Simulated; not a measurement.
# Tc: vibrational heat capacity

Tc in the cubic space group Fm3̄m; a = 3.832 Å. The phonons behind the curve were computed with PBEsol by density-functional perturbation theory on 4 × 4 × 4 wavevectors (a plane-wave cutoff of 500 eV and 20 × 20 × 20 k-points), at the computed lattice constants.

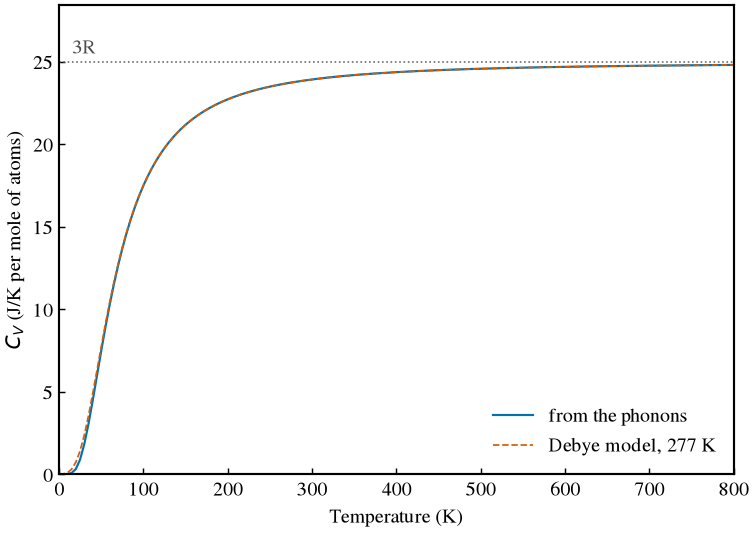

At 300 K the heat capacity is 23.9 J/K per mole of atoms, 96 % of the classical 3R = 24.9. It passes half of the classical value at 69 K. The highest phonon frequency is 206 cm⁻¹, which corresponds to 296 K: far below that temperature the stiffest modes are hardly excited. The dashed line is a Debye model with 277 K, taken from the second moment of the spectrum. It departs most near 30 K, where it is 0.5 J/K higher than the sum over the computed modes. All of this is harmonic, at constant volume.

This is not the usual form of Tc, which has the space group P6₃/mmc.

Run time: 2.4 min on 4 threads of Intel Xeon Platinum 8488C (Sapphire Rapids), shared host (DFPT phonons, PBEsol, Tc, 1 atom, k-mesh 20×20×20, cutoff 500 eV, q-mesh 4×4×4).
